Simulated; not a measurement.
# MoSe₂: zone-centre modes as displacements

MoSe₂ (space group P6₃/mmc, No. 194), a = 3.277 Å and c = 12.731 Å. The arrows show how the atoms move in two of the vibrations at the zone centre; half a period later all arrows turn round. Modes computed with PBE+D3(BJ) by linear response (a plane-wave cutoff of 420 eV and 9 × 9 × 2 k-points), at the computed lattice constants.

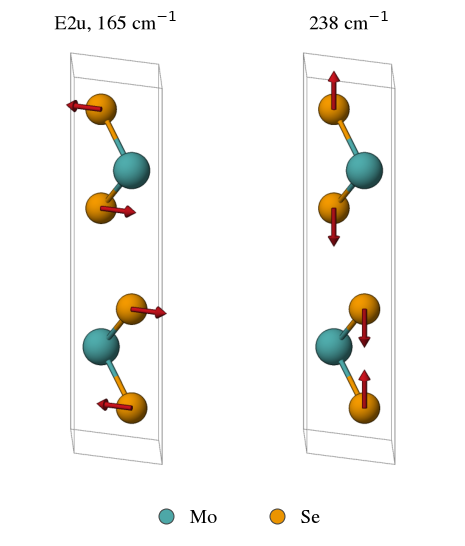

- The E2u mode at 165 cm⁻¹ is twofold, so the motion can also point elsewhere; in it the Mo atoms stay at rest and the Se atoms move.
- The mode at 238 cm⁻¹: the Mo atoms stay at rest and the Se atoms move.

Cost of the run (DFPT phonons, PBE+D3(BJ), MoSe2, 6 atoms, k-mesh 9×9×2, cutoff 420 eV): 19 s of wall time on 8 threads of Intel Xeon at 2.60GHz (Ice Lake), shared host.
